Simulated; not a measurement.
# CHAlO (triplet): trial inputs and their diagnosis

2 inputs are run for CHAlO (triplet) as typed; the log has to tell whether the result can be used and what must change.

Method: the settings change from run to run; program: unnamed code, Gaussian basis.

22 further runs of the same task are left out: 4 that didn't finish, 18 set aside as unsound or not needed.

## Step 1: What is computed

The geometry is a PBE0/def2-TZVP stationary point (not a proven minimum).

4 atoms, charge 0, spin multiplicity 3.

Atoms are counted from 1 here; the program's logs count them from 0.

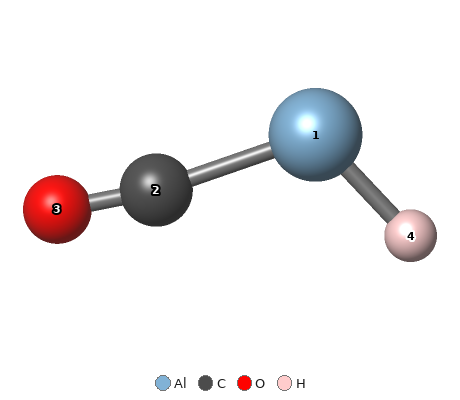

The geometry (aluminium light blue, carbon dark grey, oxygen red, hydrogen pink); atoms are numbered from 1 in the order of the file.

## Step 2: Try 1

Contents of in.yaml:

```yaml
crystal:
  periodic: [false, false, false]
  atoms:
    - {symbol: Al, position_ang: [0.000000, -0.106146, 1.272497]}
    - {symbol: C, position_ang: [0.000000, 0.083663, -0.643702]}
    - {symbol: O, position_ang: [0.000000, 0.036255, -1.792225]}
    - {symbol: H, position_ang: [0.000000, 1.269000, 2.055591]}
basis:
  gaussian: {orbitals: STO-3G}
magnetization: {spin_polarized: true, initial_magnetization: 3}
hamiltonian: {xc: hf}
output: {forces: true, orbitals: {seedname: orbitals}}
```

Launch:

```bash
dft run in.yaml --threads 1 --pin off --events-out ev --progress --plain --max-ram 2393MiB
```

The program printed:

```text
Error: a molecule whose nuclei and cores have a total charge of 28 cannot have a net charge of 0 together with 3 unpaired electrons
```

It took 0.03 s on 1 thread of Arm Neoverse V1, shared host.

Diagnosis: The run was refused. The number of unpaired electrons doesn't fit the electron count. Cure: make charge and initial_magnetization agree.

## Step 3: Try 2

Contents of in.yaml:

```yaml
crystal:
  periodic: [false, false, false]
  atoms:
    - {symbol: Al, position_ang: [0.050000, 0.133663, -0.343702]}
    - {symbol: C, position_ang: [0.000000, 0.083663, -0.643702]}
    - {symbol: O, position_ang: [0.000000, 0.036255, -1.792225]}
    - {symbol: H, position_ang: [0.000000, 1.269000, 2.055591]}
basis:
  gaussian: {orbitals: cc-pVDZ}
magnetization: {spin_polarized: true, initial_magnetization: 2}
correlation: {method: mp2, electrons: valence}
output: {forces: true}
```

Same command.

The program printed, cut to the lines that bear on the results:

```text
Functional definition: HF
  name "HF"
  cite "Fock, Z. Phys. 61, 126 (1930) doi:10.1007/BF01340294"
  parent pbe
[...]
490 factors; integrals over basis functions are off by at most 1.1e-3 eV
[...]
a density is far from that of the atoms, so the factors are made again for it
561 factors; integrals over basis functions are off by at most 1.1e-3 eV
[...]
mean field -8736.09886485 eV, -321.0457117426 hartree, gradient 8.8e-6 eV, S^2 2.060869; 8 other end points of the search recorded, 0 dependent functions left out
7 core orbitals not correlated: weight in the atoms' cores, before any rotation towards them, 0.549 or more for the frozen orbitals, at most 0.294 for the correlated occupied ones
reference -8736.09886485 eV, -321.0457117426 hartree; 8, 6 occupied and 36, 38 virtual orbitals, 561 factors
second order -7.91146116 eV of doubles, -0.00000000 eV of singles
[...]
Total energy: -8744.01032601 eV, -321.3364525777 hartree
Atom 0 at     0.050000     0.133663    -0.343702 Å, force  1098.505705  1093.295884  6458.571673 eV/Å
Atom 1 at     0.000000     0.083663    -0.643702 Å, force -1104.312581 -1096.386427 -6427.994453 eV/Å
Atom 2 at     0.000000     0.036255    -1.792225 Å, force     5.794869     3.068044   -30.696944 eV/Å
Atom 3 at     0.000000     1.269000     2.055591 Å, force     0.012007     0.022499     0.119724 eV/Å
Dipole moment:    -0.127319    -0.137644    -0.183084 e Å
```

Run time: 3.8 s. Hardware: 1 thread of Arm Neoverse V1, shared host.

Diagnosis: The run converged, which proves nothing about the input. One atom lies on top of another. The shortest distance is 0.31 Å, against 1.15 Å in the geometry of step 1. Its energy belongs to another geometry. Fix: restore its position.

## Step 4: Summary

```csv
try,level,ended,cause,time
1,HF/STO-3G,refused,the number of unpaired electrons doesn't fit the electron count,0.03 s
2,MP2 on UHF/cc-pVDZ,converged,one atom lies on top of another,3.8 s
```

1 refused, 1 converged. The input that converges on a wrong geometry or spin is the dangerous one: no error points at it, so geometry and ⟨S²⟩ have to be checked.
